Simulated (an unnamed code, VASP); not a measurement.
# LaBi: VASP beside the unnamed code

Wanted: the spread between two codes on one cell, functional and k mesh. The cell comes out of the VASP series on this material, whose earlier steps may have relaxed, scaled or displaced it; both programs get it as it stands.

Method: plane waves, with VASP 6.6.1 beside it; relaxation of cell and atoms at PBEsol, in the unnamed code.

### Step 1. The structure

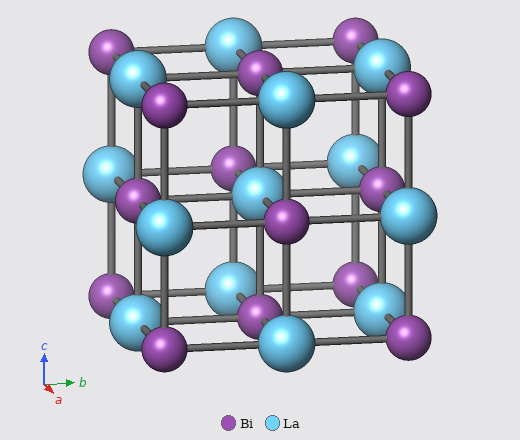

The cell as given, slightly off an axis (bismuth purple, lanthanum blue). This picture shows the conventional cell, with its axes. Some periodic images of atoms are drawn too.

### Step 2. The unnamed code: relaxation of cell and atoms, PBEsol

The unnamed code runs on its default PAW (the set named soft_2) files.

The relaxed volume is the usual yardstick between codes: its relative difference is about their pressure difference at one cell divided by the bulk modulus.

input.yaml reads:

```yaml
crystal:
  lattice:
    - [0.0, 3.2770292641, 3.2770292641]
    - [3.2770292641, 0.0, 3.2770292641]
    - [3.2770292641, 3.2770292641, 0.0]
  atoms:
    - { symbol: Bi, position: [0.0, 0.0, 0.0] }
    - { symbol: La, position: [0.5, 0.5, 0.5] }
hamiltonian:
  xc: pbesol
  pseudopotentials: { kind: paw }
kpoints:
  mp_grid: { grid: [10, 10, 10] }
scf:
  occupations: { method: methfessel_paxton, width: 0.15 }
relax:
  f_tol: 0.01
  max_steps: 60
  cell: { stress_tol: 0.05 }
output:
  forces: true
  stress: true
```

Command:

```bash
> dft run input.yaml --threads 4 --pin off --max-ram 9216MiB --backend cpu --events-out ev --progress --plain --runs-dir out
```

Numbers of over 12 decimals in the logs are rounded to 6 here.

The log of the run:

```text
Engine: dft, aarch64-unknown-linux-gnu
Pseudopotentials: kind: paw
Pseudopotential: Bi, paw, valence charge 15, recommended cutoff 420 eV (normal), Bi.paw
Pseudopotential: La, paw, valence charge 11, recommended cutoff 420 eV (normal), La.paw
Functional definition: PBEsol
  exchange = pbesol_x
  correlation = pbesol_c
Crystal: 2 atoms, lattice volume = 70.384 Å³
Basis set: ecut = 420 eV, 1363 PW (Γ), exchange–correlation on 64×64×64 points (8 copies of the dense FFT grid, shifted against one another)
Bands: 17, of which v1, the nominal top of the filled ones, is band 13 counted from 1 (12 counted from 0)
Symmetry: 48 space group operations
Space group: Fm-3m (ITA 225), of the structure as read, at distance tolerance 4.1e-5 Å
k-points: 47 of 1000
Non-local potential: Bi, projectors of the file, l = 0: 2, l = 1: 2, l = 2: 2, l = 3: 2
Non-local potential: La, projectors of the file, l = 0: 3, l = 1: 2, l = 2: 2, l = 3: 3
PAW form: soft (Blöchl's): semilocal exchange-correlation on the pseudo side does not see the compensation charge
PAW frozen core: Bi, regenerated for the run's functional, and the local potential with it (the file was generated under x = pbe(κ = 0.804, μ = 0.219515), c = pbe(β = 0.066725))
PAW frozen core: La, regenerated for the run's functional, and the local potential with it (the file was generated under x = pbe(κ = 0.804, μ = 0.219515), c = pbe(β = 0.066725))
PAW one-centre angular grid: Bi, 590 points (default); XC on 64 Gauss nodes
PAW one-centre angular grid: La, 590 points (default); XC on 64 Gauss nodes
Initial density: superposition of atomic densities (neutral atoms: chi_scale 0, normalization atom), corrected by the library's trained network
Initial wavefunctions: pseudopotential atomic-orbital guess
Functional: x = pbesol(κ = 0.804, μ = 0.123457), c = pbesol(β = 0.046)
SCF iter   1: F=—  HF=-18405.402949 eV  |F-HF|=—  |Δ(HF+E_count)|=         —  Δρ=1.81e-3  dr2=3.89e-3  ethr=1.77e-3  ⟨swp⟩=3.9  Hψ=3317  notcnv=0
preconditioner: auto → Kerker (q_TF=auto, 2.311 Å⁻¹)  [metal: Δε(μ)=0.111 eV  Ē_g=16.051 eV  σ=0.150 eV  W_gap=0.49  n_scr=14 (ndim 8)  ℏωp=21.7 eV  f_vac=0.000  D(μ)=0.22/eV (n_scr^D=0)]
SCF iter   2: F=—  HF=-18405.402639 eV  |F-HF|=—  |Δ(HF+E_count)|=   3.10e-4  S|Δr|=    0.00e0  Δρ=1.09e-3  dr2=1.38e-3  ethr=1.49e-5  ⟨swp⟩=2.1  Hψ=1770  notcnv=0
SCF iter   3: F=—  HF=-18405.402382 eV  |F-HF|=—  |Δ(HF+E_count)|=   2.57e-4  S|Δr|=    0.00e0  Δρ=3.24e-4  dr2=1.30e-4  ethr=5.29e-6  ⟨swp⟩=3.0  Hψ=1422  notcnv=0
SCF iter   4: F=—  HF=-18405.402356 eV  |F-HF|=—  |Δ(HF+E_count)|=   2.55e-5  S|Δr|=    0.00e0  Δρ=1.12e-4  dr2=1.51e-5  ethr=4.99e-7  ⟨swp⟩=2.9  Hψ=1415  notcnv=0
SCF iter   5: F=—  HF=-18405.402332 eV  |F-HF|=—  |Δ(HF+E_count)|=   2.47e-5  S|Δr|=    0.00e0  Δρ=3.62e-5  dr2=1.08e-6  ethr=5.80e-8  ⟨swp⟩=2.6  Hψ=1247  notcnv=0
SCF iter   6: F=-18405.402332 eV  HF=-18405.402332 eV  |F-HF|=2.33e-8  |Δ(HF+E_count)|=   4.98e-7  S|Δr|=    0.00e0  Δρ=8.44e-6  dr2=5.39e-8  ethr=3.85e-10  ⟨swp⟩=3.7  Hψ=3807  notcnv=0
SCF 1 converged in 6 iterations: F = -18405.402332 eV  dr2 = 5.39e-8
  greatest PAW one-centre occupation: 0.986 electrons in one spin orbital (limit 2), on the Bi atom at site 0 (counted from 0), in its partial waves of l = 2
relax step   1: F+E_penalty+E_count = -18405.40233220 eV  Δ(F+E_penalty+E_count) = +0.000e0 eV  max|allowed force component| = 4.470e-30 eV/Å  Δτ_max = 0.0000 Å  P = +0.076 GPa  Ω = 70.384 Å³  (6 SCF iters, dr2 threshold 1.00e-7 eV, accepted)
[...]
relax step   2: F+E_penalty+E_count = -18405.40233495 eV  Δ(F+E_penalty+E_count) = -2.751e-6 eV  max|allowed force component| = 5.627e-29 eV/Å  Δτ_max = 0.0000 Å  P = -0.045 GPa  Ω = 70.545 Å³  energy of the carried Pulay correction = -1.249e-5 eV  (5 SCF iters, dr2 threshold 1.44e-8 eV, accepted)
[...]
relax step   3: F+E_penalty+E_count = -18405.40235210 eV  Δ(F+E_penalty+E_count) = -1.715e-5 eV  max|allowed force component| = 5.575e-29 eV/Å  Δτ_max = 0.0000 Å  P = -0.046 GPa  Ω = 70.545 Å³  stress off target by 4.56e-2 GPa  SCF on the basis re-selected at this cell (its energy is not comparable with the rows above)  (5 SCF iters)
basis re-selected at this cell: Δ(F+E_penalty+E_count) = -1.715e-5 eV, ΔP = -0.000 GPa vs the last step (what re-selecting the basis moved, of the pressure what is left beyond the Pulay correction that the steps carried, after the strain that the cell walked since its last selection, with what the two solves' SCF thresholds leave and, on support functions, any second-order correction that the steps lacked; it is no m [...]
SCF converged after 5 iterations
Stability not checked: this state was not tested for a lower state beside it, because cold or Methfessel-Paxton smearing, or corrected tetrahedra, fill the levels in a way that the test cannot read (fill_not_monotonic; see scf.lower_state_search)
Free energy (F): -18405.402352 eV
Harris-Foulkes:  -18405.402352 eV  (|F-HF|=1.09e-11)
Internal energy: -18405.402773 eV  (E = F + TS)
E sigma→0 (E₀):  -18405.402457 eV
Entropy (-TS):   0.000421 eV (0.211 meV/atom)
Fermi energy:    10.188134 eV
Step filling:    the computed levels leave a gap of 0.0000 eV = 0.0 smearing widths at the electron count; against every level under it full and every level over it empty, smearing changes F+E_penalty+E_count by -0.177 meV and its σ→0 estimate by -0.282 meV
--- Per-component energies (eV) ---
  E_band       = -144.177661
  E_kinetic    = 496.288631
  E_local      = -1937.509015  (includes V_loc(G=0)·N_el)
  E_nonlocal   = 656.786644
  E_hartree    = 642.179703
  E_xc         = -288.004149
  E_vxc        = -290.843428  (∫ρ·V_xc dr)
  E_paw        = -15839.331254  (= ΣΔE_a)
  E_vpaw       = -353.259478  (= ΣTr[D̂ρ^β])
  E_aug_tail   = -0.000475  (compensation charges beyond the density's cutoff)
  E_ewald      = -2136.072120
  E_core_change = 0.259262  (= ΣΔE_core)
  E_smearing   = 0.000421  (= −TS)
  E_closure    = 0.000000  (closes the sum)
  Σ components = -18405.402352   (vs F -18405.402352, Δ=0.00e0)
--- Forces (eV/Å), atoms counted from 1 ---
  atom   1  Bi    -0.00000000    -0.00000000     0.00000000
  atom   2  La     0.00000000    -0.00000000    -0.00000000
  max |Σ_I F_I| component: 9.05e-29 eV/Å
--- Stress (GPa, compression-positive) ---
       -0.045568      -0.000000      -0.000000
       -0.000000      -0.045568      -0.000000
       -0.000000      -0.000000      -0.045568
  P = ⅓ Tr σ = -0.0456 GPa (-0.456 kbar)
--- Relaxed structure (2 steps of the walk, 2 accepted, 1 SCFs on fresh bases) ---
  F+E_penalty+E_count = -18405.40235210 eV   max|allowed force component| = 5.575e-29 eV/Å   (the final SCF, on the basis selected at the relaxed cell)
  cell:  # Å, volume = 70.5454 Å³
    - [0, 3.279540, 3.279540]
    - [3.279540, 0, 3.279540]
    - [3.279540, 3.279540, 0]
  atoms:
    - { symbol: Bi, position: [0, 0, 0] }
    - { symbol: La, position: [0.500000, 0.500000, 0.500000] }
```

Wall time 2.5 s (4 threads of Arm Neoverse V2, shared host); peak memory 0.4 GiB; 9 s of CPU time.

### Step 3. VASP: relaxation of cell and atoms, PBEsol

The same cell, functional, mesh and smearing now go to VASP, with its own data sets and cutoff.

Lines of VASP's logs that name or quote its potential files are left out.

INCAR reads:

```
SYSTEM = LaBi
PREC = Accurate
ENCUT = 450
EDIFF = 1E-06
NELM = 100
ISMEAR = 1
SIGMA = 0.15
LREAL = .FALSE.
ALGO = Normal
GGA = PS
NBANDS = 19
LASPH = .TRUE.
LORBIT = 11
LWAVE = .FALSE.
LCHARG = .FALSE.
KPAR = 4
IBRION = 2
NSW = 50
ISIF = 3
EDIFFG = -0.006
```

POSCAR reads:

```
LaBi
1.0
    0.0000000000      3.2770292641      3.2770292641
    3.2770292641      0.0000000000      3.2770292641
    3.2770292641      3.2770292641      0.0000000000
Bi La
1 1
Direct
    0.0000000000      0.0000000000      0.0000000000
    0.5000000000      0.5000000000      0.5000000000
```

KPOINTS reads:

```
Automatic mesh
0
Gamma
10 10 10
0 0 0
```

Potentials, in the order of the species: Bi_d and La (PBE family, release 64).

Command:

```bash
> mpirun -np 4 vasp_std
```

The log of the run:

```text
[banner, memory and clock lines left out]
running    4 mpi-ranks, on    1 nodes
 distrk:  each k-point on    1 cores,    4 groups
 distr:  one band on    1 cores,    1 groups

 POSCAR found type information on POSCAR BiLa
 POSCAR found :  2 types and       2 ions
|                                                                             |
|               ----> ADVICE to this user running VASP <----                  |
|                                                                             |
|     You enforced a specific xc type in the INCAR file but a different       |
|     [... a line on the potential file left out ...]
|     I HOPE YOU KNOW WHAT YOU ARE DOING!                                     |
|                                                                             |

 LDA part: xc-table for (Slater+PW92), standard interpolation
 POSCAR, INCAR and KPOINTS ok, starting setup
 FFT: planning ... GRIDC
 FFT: planning ... GRID_SOFT
 FFT: planning ... GRID
 WAVECAR not read
 entering main loop
       N       E                     dE             d eps       ncg     rms          rms(c)
DAV:   1     0.268737595729E+03    0.26874E+03   -0.10709E+04  1802   0.171E+03
DAV:   2     0.180905380103E+02   -0.25065E+03   -0.24331E+03  2258   0.359E+02
DAV:   3    -0.977179677094E+01   -0.27862E+02   -0.27539E+02  2353   0.162E+02
DAV:   4    -0.117253043314E+02   -0.19535E+01   -0.19500E+01  3374   0.340E+01
DAV:   5    -0.118401007345E+02   -0.11480E+00   -0.11477E+00  2716   0.560E+00    0.285E+00
DAV:   6    -0.118005294653E+02    0.39571E-01   -0.27094E-01  3502   0.323E+00    0.155E+00
DAV:   7    -0.117766374427E+02    0.23892E-01   -0.62845E-02  2932   0.265E+00    0.410E-01
DAV:   8    -0.117776630442E+02   -0.10256E-02   -0.53115E-03  3134   0.532E-01    0.223E-01
DAV:   9    -0.117786115778E+02   -0.94853E-03   -0.31866E-03  2852   0.356E-01    0.573E-02
DAV:  10    -0.117787939578E+02   -0.18238E-03   -0.57783E-04  3270   0.123E-01    0.419E-02
DAV:  11    -0.117788798817E+02   -0.85924E-04   -0.27161E-04  2756   0.739E-02    0.196E-02
DAV:  12    -0.117789047841E+02   -0.24902E-04   -0.18397E-04  3192   0.594E-02    0.528E-03
DAV:  13    -0.117789050863E+02   -0.30219E-06   -0.85584E-06  2900   0.152E-02
   1 F= -.11778905E+02 E0= -.11779018E+02  d E =-.117789E+02
 curvature:   0.00 expect dE= 0.000E+00 dE for cont linesearch  0.000E+00
 trial: gam= 0.00000 g(F)=  0.147E-64 g(S)=  0.169E-05 ort = 0.000E+00 (trialstep = 0.100E+01)
 search vector abs. value=  0.169E-05
 reached required accuracy - stopping structural energy minimisation
```

Parts of OUTCAR (step 3):

```text
ion  position               nearest neighbor table
   1  0.000  0.000  0.000-   2 3.28   2 3.28   2 3.28   2 3.28   2 3.28   2 3.28
   2  0.500  0.500  0.500-   1 3.28   1 3.28   1 3.28   1 3.28   1 3.28   1 3.28

  LATTYP: Found a face centered cubic cell.
 ALAT       =     6.5540585282

 Subroutine GETGRP returns: Found 48 space group operations
 (whereof 48 operations were pure point group operations)

The static configuration has the point symmetry O_h .

 Found     47 irreducible k-points:

   k-points           NKPTS =     47   k-points in BZ     NKDIM =     47   number of bands    NBANDS=     19

   dimension x,y,z NGX =    32 NGY =   32 NGZ =   32
   dimension x,y,z NGXF=    64 NGYF=   64 NGZF=   64

   ENCUT  =  450.0 eV  33.07 Ry    5.75 a.u.   8.02  8.02  8.02*2*pi/ulx,y,z

   NELECT =      26.0000    total number of electrons

 k-points in reciprocal lattice and weights: Automatic mesh
   0.00000000  0.00000000  0.00000000       0.001
   0.10000000  0.00000000  0.00000000       0.008
   0.20000000  0.00000000  0.00000000       0.008
   0.30000000  0.00000000  0.00000000       0.008
   0.40000000  0.00000000  0.00000000       0.008
   0.50000000  0.00000000  0.00000000       0.004
   0.10000000  0.10000000  0.00000000       0.006
   0.20000000  0.10000000  0.00000000       0.024
   0.30000000  0.10000000  0.00000000       0.024
[...]
-0.30000000  0.40000000  0.20000000       0.024
  -0.30000000  0.50000000  0.20000000       0.012

 average (electrostatic) potential at core
       1-102.6198       2 -97.2119

 E-fermi :   6.8791

 k-point     1 :       0.0000    0.0000    0.0000
  band No.  band energies     occupation
    ...
      6     -14.7209      2.00000
      7      -9.4478      2.00000
      8      -9.4478      2.00000
      9      -9.4478      2.00000
     10      -3.6579      2.00000
     11       7.1307     -0.03913
     12       7.1307     -0.03913
     13       7.1307     -0.03913
     14       8.0591     -0.00000
     15       8.0591     -0.00000
    ...

 k-point     2 :       0.1000    0.0000    0.0000
  band No.  band energies     occupation
    ...
      9      -9.4441      2.00000
     10      -3.5626      2.00000
     11       6.4545      2.00047
     12       6.7727      1.92621
     13       6.7727      1.92621
     14       8.0963     -0.00000
     15       8.1781     -0.00000
     16       8.1781     -0.00000
     17       8.8173     -0.00000
     18       8.9529     -0.00000
    ...

 k-point     3 :       0.2000    0.0000    0.0000
  band No.  band energies     occupation
    ...
      9      -9.4345      2.00000
     10      -3.3082      2.00000
     11       5.3641      2.00000
     12       6.1600      2.00000
     13       6.1600      2.00000
     14       8.1180     -0.00000
     15       8.4255     -0.00000
     16       8.4255     -0.00000
     17       8.9593     -0.00000
     18       9.0001     -0.00000
    ...

  Total        0.0048367      0.0048367      0.0048367     -0.0000000     -0.0000000      0.0000000
  in kB        0.1101006      0.1101006      0.1101006     -0.0000000     -0.0000000      0.0000000
  external PRESSURE =       0.1101006 kB  Pullay stress =       0.0000000 kB

  energy-cutoff  :      450.00
  volume of cell :       70.38
      direct lattice vectors                 reciprocal lattice vectors
     0.000000000  3.277029264  3.277029264    -0.152577215  0.152577215  0.152577215
     3.277029264  0.000000000  3.277029264     0.152577215 -0.152577215  0.152577215
     3.277029264  3.277029264  0.000000000     0.152577215  0.152577215 -0.152577215

 POSITION                                       TOTAL-FORCE (eV/Angst)
 -----------------------------------------------------------------------------------
      0.00000      0.00000      0.00000         0.000000      0.000000      0.000000
      3.27703      3.27703      3.27703         0.000000      0.000000     -0.000000
 -----------------------------------------------------------------------------------
    total drift:                                0.000000     -0.000000     -0.000000

  FREE ENERGIE OF THE ION-ELECTRON SYSTEM (eV)
  ---------------------------------------------------
  free  energy   TOTEN  =       -11.7789050863 eV

  energy  without entropy=      -11.7792424148  energy(sigma->0) =      -11.77901753

 reached required accuracy - stopping structural energy minimisation

 total charge
# of ion       s       p       d       f       tot
--------------------------------------------------
    1        1.433   1.728   9.880   0.000  13.041
    2        2.029   5.629   0.703   0.121   8.482
--------------------------------------------------
tot          3.462   7.357  10.584   0.121  21.523

[... 3 further parts left out ...]
```

CONTCAR:

```
LaBi
   1.00000000000000
     0.0000000000000000    3.2770292640999998    3.2770292640999998
     3.2770292640999998    0.0000000000000000    3.2770292640999998
     3.2770292640999998    3.2770292640999998    0.0000000000000000
  Bi              La
     1     1
Direct
     0.0000000000000000    0.0000000000000000    0.0000000000000000
     0.5000000000000000    0.5000000000000000    0.5000000000000000
```

### Step 4. Differences

Known differences besides the PAW data sets themselves: both relaxations stop at a tolerance, which leaves soft axes loose, and VASP keeps its plane-wave basis; the cutoff is 420 eV in the unnamed code and 450 eV in VASP; the unnamed code makes its cores anew for this functional, VASP keeps those of its PBE data sets; the unnamed code adds a Pulay correction to the stress that steers its cell, VASP none. Total energies have different zeros and are not compared.

Compared:

```tsv
quantity	unnamed code	VASP	difference
volume (Å³)	70.55	70.38	+0.23 %
edge a after relaxation, in the typed setting (Å)	4.638	4.634	+0.08 %
```

The walks stopped with -0.05 GPa left in the unnamed code and 0.01 GPa in VASP; each walk ends within a tolerance, so the volume difference is uncertain by about these residues over the bulk modulus, most in soft cells.

### Step 5. Summary of results

| Property | Result |
| --- | --- |
| difference in volume (relaxation of cell and atoms, PBEsol) | 0.23 % |

The difference in volume is 0.23 % (relaxation of cell and atoms, PBEsol), within the 1.2 % picked in this series as the mark of a large difference, as far as the stopping tolerances let one tell. 1 further run on this material is not shown. How closely two codes agree says nothing of how well the functional describes the real material.

[Lines on the potential files, build, host, timing and source positions are cut from VASP's logs without a mark.]

[Logs are printed without paths, hosts, clocks, repeated set-up lines and the standing remarks that a program may print on its own settings, such as how far it seeks lower states.]

[Hosts, paths, dates, database ids (printed as entryN), source tags and the programs' standing remarks are cut or masked in the printed files.]
